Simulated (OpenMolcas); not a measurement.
**Run report: Cu³⁺, multiconfigurational calculation**

Cu³⁺, among 8 point charges of −1.6 e at 1.87 Å, cube (Oh), whose field is part of the energies. Computed at this level: state-averaged SS-CASPT2, IPEA shift 0.25, imaginary shift 0.1 hartree, closed shells 3s 3p correlated, active space 8 electrons in the shell 3d, basis ANO-RCC-VDZP, DKH2 scalar Hamiltonian, spin-orbit coupling by RASSI with atomic mean-field integrals (OpenMolcas).

**Input**
```
&GATEWAY
Coord
1

Cu 0.0 0.0 0.0
Basis=ANO-RCC-VDZP
Group=XYZ
NoMove
AngMom=0.0 0.0 0.0
AMFI
XField
4 Angstrom 0
1.079645 1.079645 1.079645 -1.600000
1.079645 1.079645 -1.079645 -1.600000
1.079645 -1.079645 1.079645 -1.600000
1.079645 -1.079645 -1.079645 -1.600000
&SEWARD
&RASSCF
FileOrb=start.orb
Symmetry=1
Spin=3
nActEl=8 0 0
Inactive=3 6
Ras2=5 0
CIRoot=10 10 1
SDav=10
CIMx=300
Iter=120 100
PrWF=0.3
OrbListing=Nothing
MaxOrb=0
>>> COPY $Project.JobIph JOB001
&RASSCF
FileOrb=start.orb
Symmetry=1
Spin=1
nActEl=8 0 0
Inactive=3 6
Ras2=5 0
CIRoot=15 15 1
SDav=15
CIMx=300
Iter=120 100
PrWF=0.3
OrbListing=Nothing
MaxOrb=0
>>> COPY $Project.JobIph JOB002
&RASSI
NrOfJobIphs=2 10 15
1 2 3 4 5 6 7 8 9 10
1 2 3 4 5 6 7 8 9 10 11 12 13 14 15
IphNames
JOB001
JOB002
EJob
SpinOrbit
DIPRint=1.0
SOCoupling=1000.0
Subsets=2
Property=9
'ANGMOM' 1 'ANGMOM' 2 'ANGMOM' 3 'MLTPL  1' 1 'MLTPL  1' 2 'MLTPL  1' 3
'AMFI' 1 'AMFI' 2 'AMFI' 3
SOProperty=3
'ANGMOM' 1 'ANGMOM' 2 'ANGMOM' 3
>>> COPY JOB001 $Project.JobIph
&CASPT2
Multistate=10 1 2 3 4 5 6 7 8 9 10
NoMult
Frozen=2 3
IPEA=0.25
Imaginary=0.1
MaxIter=60
WThr=0.0 0.3 0.05
PrWF=0.5
NoMix
>>> COPY JOB002 $Project.JobIph
&CASPT2
Multistate=15 1 2 3 4 5 6 7 8 9 10 11 12 13 14 15
NoMult
Frozen=2 3
IPEA=0.25
Imaginary=0.1
MaxIter=60
WThr=0.0 0.3 0.05
PrWF=0.5
NoMix
```

The file start.orb holds starting orbitals from an earlier step. A driver script formed the levels outside the program, from RASSI's spin-orbit matrix and the CASPT2 energies (for multi-state variants, the effective Hamiltonian), averaged over the components of each term or state. The log and the time are those of the CASPT2 step.

Hardware: 1 thread of Arm Neoverse N1, 98 GiB of memory available, shared host.

Run as:
```bash
OMP_NUM_THREADS=1 MOLCAS_MEM=1689 MOLCAS_PROJECT=a pymolcas a.inp > a.log  # once for each step of the input, in one work folder
```

**Output (extracts)**
```
--- CASPT2 ---
Orbital specifications:
      -----------------------

      Symmetry species                           1   2
                                                ag  au
      Frozen orbitals                            2   3
      Inactive orbitals                          1   3
      Active orbitals                            5   0
      Secondary orbitals                         7  13
      Deleted orbitals                           0   0
      Number of basis functions                 15  19
Type of calculation                        SS-CASPT2
      Fock operator                              state-specific
      IPEA shift                                 0.25
      Real shift                                 0.00
      Imaginary shift                            0.10
      The input orbitals will be transformed to quasi-canonical
Reference energy:       -1661.7914200852
      E2 (Non-variational):      -0.4176607898
      Shift correction:          -0.0000787604
      E2 (Variational):          -0.4177395502
      Total energy:           -1662.2091596354
      Residual norm:              0.0000000462
      Reference weight:           0.94994
      Contributions to the CASPT2 correlation energy
      Active & Virtual Only:         -0.2026385505
      One Inactive Excited:          -0.1657744525
      Two Inactive Excited:          -0.0492477868
Reference energy:       -1661.7914200852
      E2 (Non-variational):      -0.4177081043
      Shift correction:          -0.0000787646
      E2 (Variational):          -0.4177868690
      Total energy:           -1662.2092069542
      Residual norm:              0.0000000465
      Reference weight:           0.94993
      Contributions to the CASPT2 correlation energy
      Active & Virtual Only:         -0.2026428342
      One Inactive Excited:          -0.1658169175
      Two Inactive Excited:          -0.0492483526
::    CASPT2 Root  1     Total energy:  -1662.20915964
::    CASPT2 Root  2     Total energy:  -1662.20920695
::    CASPT2 Root  3     Total energy:  -1662.20961576
::    CASPT2 Root  4     Total energy:  -1662.19801044
::    CASPT2 Root  5     Total energy:  -1662.19836805
::    CASPT2 Root  6     Total energy:  -1662.19784003
::    CASPT2 Root  7     Total energy:  -1662.18222642
::    CASPT2 Root  8     Total energy:  -1662.11414583
::    CASPT2 Root  9     Total energy:  -1662.11396393
::    CASPT2 Root 10     Total energy:  -1662.11410908
--- CASPT2 ---
Orbital specifications:
      -----------------------

      Symmetry species                           1   2
                                                ag  au
      Frozen orbitals                            2   3
      Inactive orbitals                          1   3
      Active orbitals                            5   0
      Secondary orbitals                         7  13
      Deleted orbitals                           0   0
      Number of basis functions                 15  19
Type of calculation                        SS-CASPT2
      Fock operator                              state-specific
      IPEA shift                                 0.25
      Real shift                                 0.00
      Imaginary shift                            0.10
      The input orbitals will be transformed to quasi-canonical
Reference energy:       -1661.7042128690
      E2 (Non-variational):      -0.4344845919
      Shift correction:          -0.0000880167
      E2 (Variational):          -0.4345726086
      Total energy:           -1662.1387854776
      Residual norm:              0.0000002026
      Reference weight:           0.94682
      Contributions to the CASPT2 correlation energy
      Active & Virtual Only:         -0.2089773218
      One Inactive Excited:          -0.1681113726
      Two Inactive Excited:          -0.0573958975
Reference energy:       -1661.7042128690
      E2 (Non-variational):      -0.4343722649
      Shift correction:          -0.0000879091
      E2 (Variational):          -0.4344601740
      Total energy:           -1662.1386730430
      Residual norm:              0.0000002063
      Reference weight:           0.94685
      Contributions to the CASPT2 correlation energy
      Active & Virtual Only:         -0.2089285026
      One Inactive Excited:          -0.1680630602
      Two Inactive Excited:          -0.0573807021
::    CASPT2 Root  1     Total energy:  -1662.13878548
::    CASPT2 Root  2     Total energy:  -1662.13867304
::    CASPT2 Root  3     Total energy:  -1662.13872196
::    CASPT2 Root  4     Total energy:  -1662.13324344
::    CASPT2 Root  5     Total energy:  -1662.13323616
::    CASPT2 Root  6     Total energy:  -1662.08735028
::    CASPT2 Root  7     Total energy:  -1662.08730025
::    CASPT2 Root  8     Total energy:  -1662.08736020
::    CASPT2 Root  9     Total energy:  -1662.07688508
::    CASPT2 Root 10     Total energy:  -1662.07753438
::    CASPT2 Root 11     Total energy:  -1662.07738101
::    CASPT2 Root 12     Total energy:  -1662.07872345
::    CASPT2 Root 13     Total energy:  -1662.07868088
::    CASPT2 Root 14     Total energy:  -1662.07969732
::    CASPT2 Root 15     Total energy:  -1661.92584063
```

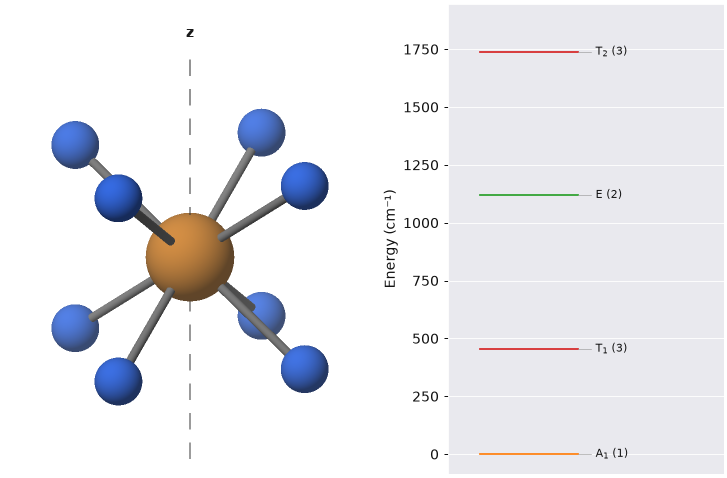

**Figure 1.** Cu³⁺ (3d⁸) among 8 point charges of −1.6 e at 1.87 Å, arranged as: cube (Oh), with its levels. Labels give the representation in O, Td, D4 or D3 as the site allows (double group for half-integer spin) where it could be assigned and, in brackets, the degeneracy; spin-free states, where drawn, share the zero of the spin-orbit levels. The ground level is A₁, non-degenerate, 100 % from states of spin multiplicity 3. The next level lies at 454 cm⁻¹ (T₁).

**Summary**

- outcome: converged
- energy of the lowest spin-free term: −1662.20933 hartree
- energy of the lowest spin-orbit level: −1662.21595 hartree
- CASPT2 correlation energy: −0.4179 hartree
- largest spread among components of a term: 142.5 cm⁻¹
- lowest reference weight: 0.943
- wall time: 2.7 s

**Notes**

The components of ¹T1, which symmetry makes degenerate, are split by 143 cm⁻¹ in CASPT2, and those of 2 more by over 50 cm⁻¹. This is an artefact; the levels of such states rest on averages and are uncertain by about as much. To bear in mind: point charges lack covalency, field too small at true ligand charges.
